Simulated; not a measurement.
# Which axis? Three views of TaBiO₄

TaBiO₄, orthorhombic, space group Pnna (No. 52); a = 5.689 Å, b = 11.795 Å and c = 4.991 Å. The picture shows the structure after relaxing cell and atoms with PBE with D3(BJ) dispersion.

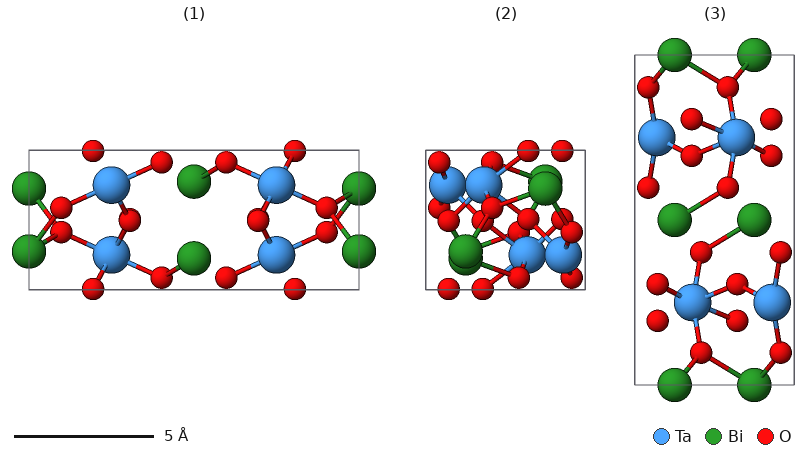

## Read from the plot

1. Panel (1) looks down which axis?
2. Panel (2) looks down which axis?
3. Panel (3) looks down which axis?

## Answers

1. Down a: its outline is spanned by b and c (11.80 by 4.99 Å), which the scale bar confirms.
2. Down b: its outline is spanned by a and c (5.69 by 4.99 Å), which the scale bar confirms.
3. Down c: its outline is spanned by a and b (5.69 by 11.80 Å), which the scale bar confirms.

Measured cost: 5 min on 4 threads of Arm Neoverse V1, shared host (cell relaxation, PBE+D3(BJ), TaBiO4, 24 atoms, k-mesh 4×2×4, cutoff 420 eV).
